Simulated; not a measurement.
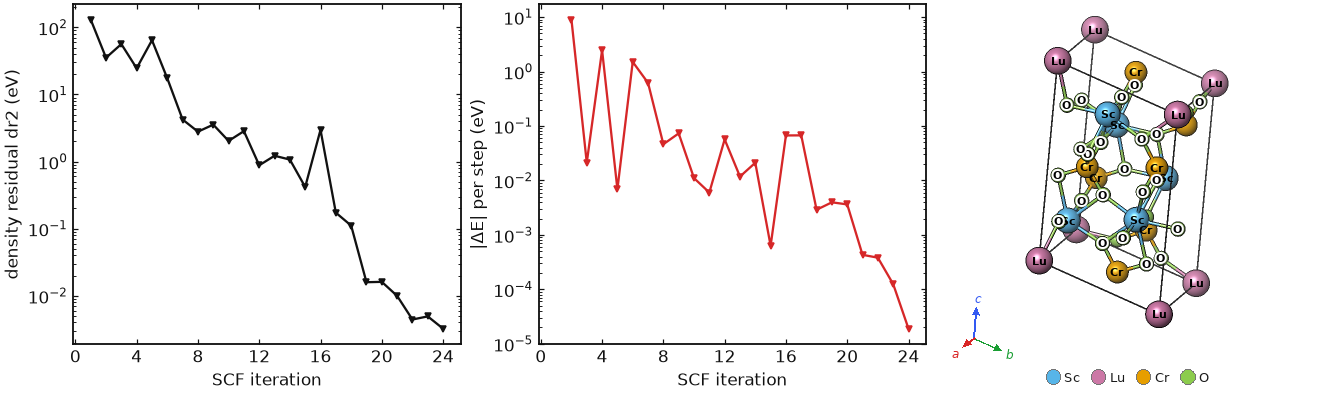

Beside the plot: the structure.

The plot shows the SCF iterations of a calculation: density residual dr2, step-to-step change of the Harris–Foulkes energy. dr2 is the charge part; the magnetisation has a residual of its own.

System: LuSc5Cr6O24 (36 atoms in the cell).
Method: DFT PBEsol, scalar-relativistic, plane waves, PAW; cutoff 420 eV, 4×4×4 k-mesh, Gaussian smearing of 0.05 eV, collinear spins.

**Did the calculation converge?**

It was still iterating, at step 24, when the time limit ended it. The residual comes down slowly and unevenly, and has reached only 3 × 10⁻³ when the run stops. The program keeps the magnetisation out of the quasi-Newton mixer until iteration 15 and then restarts the mixer with it. From the first spectrum the program read the system as a metal and chose the Kerker preconditioner.

**Read the residual at the first and at the last step drawn.**

It starts near 100 and ends near 3 × 10⁻³ eV.

Cost: the PBEsol cell relaxation behind this (36 atoms in its input) was stopped at its time limit after 3.7 min of wall time on 8 threads of Arm Neoverse V2, with a peak memory of 5.8 GiB. The host was shared, and the program was a development build.
